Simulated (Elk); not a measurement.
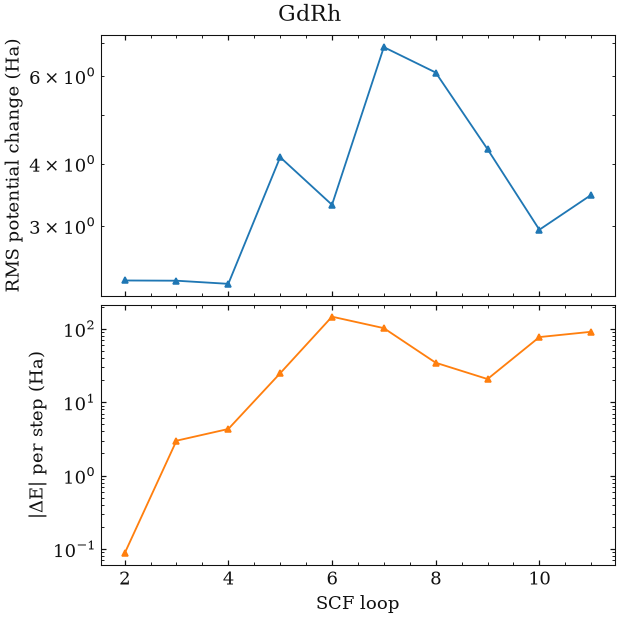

Convergence history. SCF loops of a calculation: RMS potential change, step-to-step change of the total energy. The run: GdRh (Pm-3m, 2 atoms in the cell), by DFT, PBE+U, all-electron APW+lo, Dirac cores, scalar-relativistic bands with second-variational spin-orbit coupling in Elk 11.2.3, patched build; R·Gmax 8, smearing of 0.054 eV, 10×10×10 k-mesh. Setting under test: spin-orbit coupling and U = 4 eV, J = 0.6 eV on Gd f. The target for the potential change is 10⁻⁶ Ha, and the program also tests an averaged energy change.

It did not finish: the time limit cut it off after 11 loops. The potential change never comes down: it stays between about 2.3 and 7. The potential change starts near 2.3 and ends near 3 Ha.

The Elk run behind this (2 atoms in its input) was stopped at its time limit after 8.2 min of wall time on one thread of Arm Neoverse N1. The command was `OMP_NUM_THREADS=1 elk`. The host was shared with other jobs, which can slow a run.
